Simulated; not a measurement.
**Run report: BSiH₂Cl₃, single-point calculation**

- system: BSiH₂Cl₃, SMILES B[Si](Cl)(Cl)Cl
- method: RKS PBE0-D4/def2-TZVPP

The geometry comes from this level: PBE0-D4/def2-TZVP.

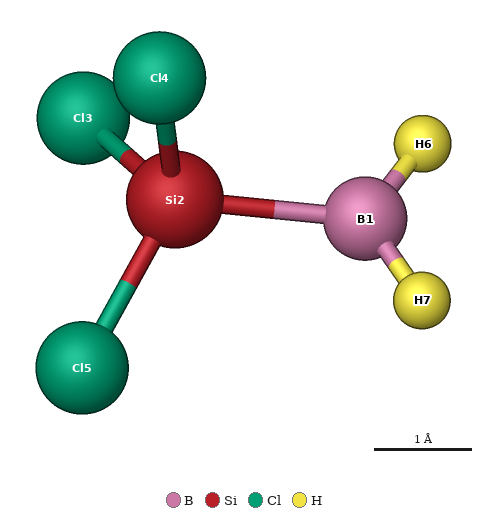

The input geometry (ball-and-stick view, seen at a tilt; atoms are numbered from 1 in the order of the input). Bond lengths as drawn: B–H 1.19 Å, B–Si 2.00 Å and Cl–Si 2.04 to 2.05 Å.

Input file
```yaml
crystal:
  periodic: [false, false, false]
  atoms:
    - {symbol: B, position_ang: [0.273032, 0.172559, 1.230256]}
    - {symbol: Si, position_ang: [-0.137714, -0.042574, -0.712587]}
    - {symbol: Cl, position_ang: [-1.885444, 0.836324, -1.294356]}
    - {symbol: Cl, position_ang: [-0.310347, -2.072392, -0.941412]}
    - {symbol: Cl, position_ang: [1.333886, 0.636899, -1.952827]}
    - {symbol: H, position_ang: [-0.616200, 0.263322, 2.019193]}
    - {symbol: H, position_ang: [1.403986, 0.137863, 1.605933]}
basis:
  gaussian: {orbitals: def2-TZVPP}
hamiltonian: {xc: pbe0, dispersion: d4}
output: {orbitals: {seedname: orbitals}}
```

Command:
```bash
dft run in.yaml --threads 4 --pin off --events-out ev --progress --plain --max-ram 10444MiB
```

Log
```
Functional definition: PBE0
  name "PBE0"
  cite "Adamo & Barone, J. Chem. Phys. 110, 6158 (1999) doi:10.1063/1.478522"
  cite "Perdew, Burke & Ernzerhof, Phys. Rev. Lett. 77, 3865 (1996) doi:10.1103/PhysRevLett.77.3865"
  parent pbe
  parameter a = 0.25
  parameter kappa = 0.804
  parameter beta = 0.06672455060314922
  exchange = (1 - a)*pbe_x(kappa = kappa, mu = beta*pi^2/3) + a*exact_x
  correlation = pbe_c(beta = beta)
1553 factors; their error is unknown
mean field evaluation 1: about -46141.5313 eV, gradient 2.0e1 eV
mean field evaluation 2: about -46142.1880 eV, gradient 1.4e1 eV
mean field evaluation 4: about -46142.6644 eV, gradient 8.5e-1 eV
mean field evaluation 8: about -46142.7732 eV, gradient 2.8e-1 eV
mean field evaluation 16: about -46142.7733 eV, gradient 2.0e-5 eV
mean field -46142.77332895 eV, -1695.7156431438 hartree, gradient 2.0e-5 eV, S^2 0.000000; 0 other end points of the search recorded, 0 dependent functions left out
reference -46142.77336248 eV, -1695.7156443759 hartree; 36, 36 occupied and 191, 191 virtual orbitals, 1553 factors
Total energy: -46142.99920881 eV, -1695.7239440754 hartree
```

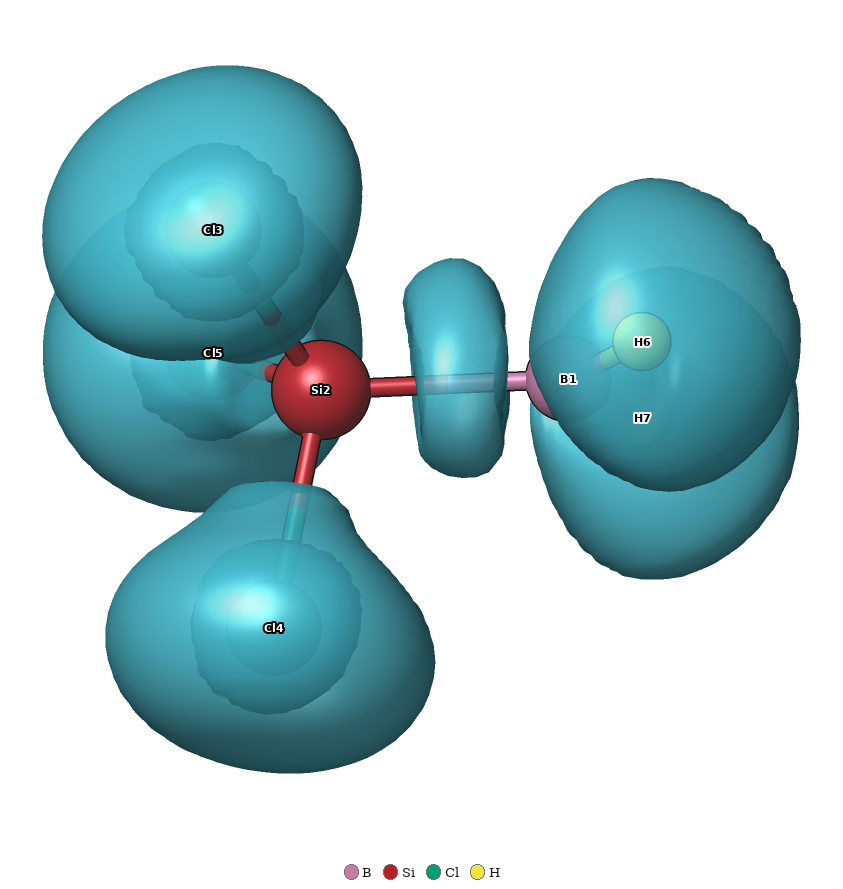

Isosurface of the ELF at 0.75 (cyan), seen from the side. Only the valence region is drawn (cores and ρ < 0.01 e/Å³ removed).

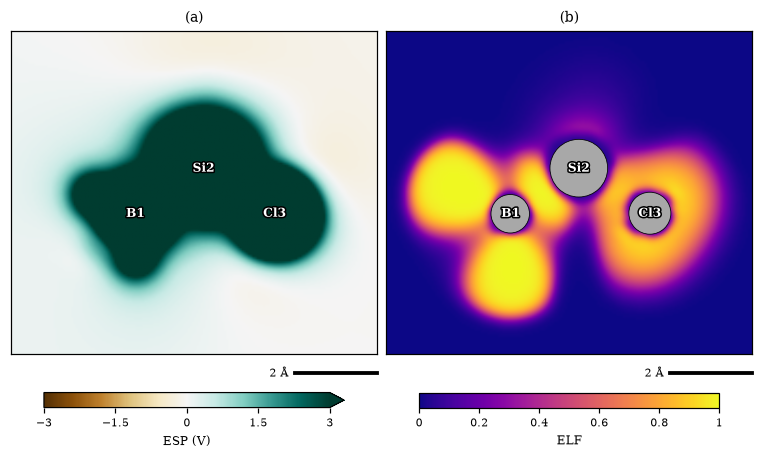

(a) molecular electrostatic potential; (b) electron localisation function on the plane of atoms B1, Si2 and Cl3. Grey discs, where drawn, cover atomic cores. The section cuts through B, Si and Cl sites. Si–B (2.00 Å): the ELF peaks at about 1 between the atoms, which marks localised, shared-pair bonding. Si–Cl (2.04 Å): the ELF peaks at about 0.85 between the atoms (a shared but strongly polarised pair). The potential has no marked negative region in this plane.

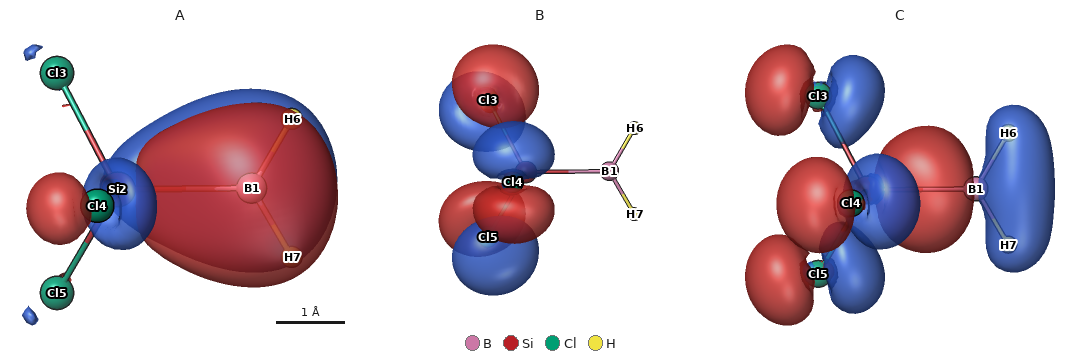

Three frontier orbitals at ±0.1 Å⁻³ᐟ² (blue and red are the two phases). B is the HOMO−1 (−9.25 eV). C is the HOMO (−8.73 eV). Its weight (Hirshfeld) is mainly on B1 (25 %), Si2 (20 %), Cl4 (15 %), Cl3 (15 %) and Cl5 (15 %). A is the LUMO (−3.10 eV). Its weight (Hirshfeld) is mainly on B1 (60 %) and Si2 (15 %). The HOMO–LUMO gap is 5.63 eV between the orbital energies.

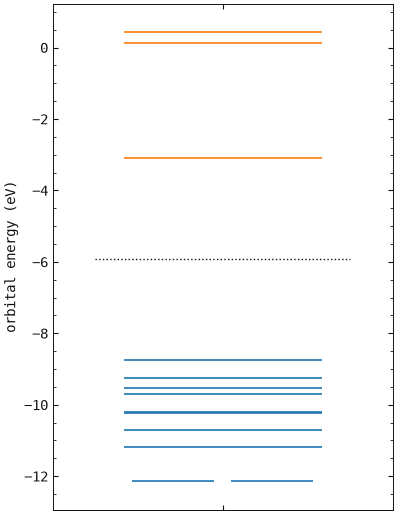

Orbital energies near the frontier; the dotted line parts filled from empty levels, and levels within 0.02 eV of each other stand side by side. Highest filled −8.73 eV, lowest empty −3.10 eV, 5.63 eV apart.

Key numbers

```tsv
quantity	value
outcome	converged
total energy	−46142.9992 eV
mean-field energy	−46142.7734 eV
dispersion energy	−0.2258 eV
SCF solution under orbital rotations	stable
HOMO	−8.73 eV
LUMO	−3.10 eV
hardware	4 threads of Arm Neoverse V2, 23 GiB of memory available, shared host
wall time	2.4 s (CPU time 9 s)
peak memory	0.68 GiB
```
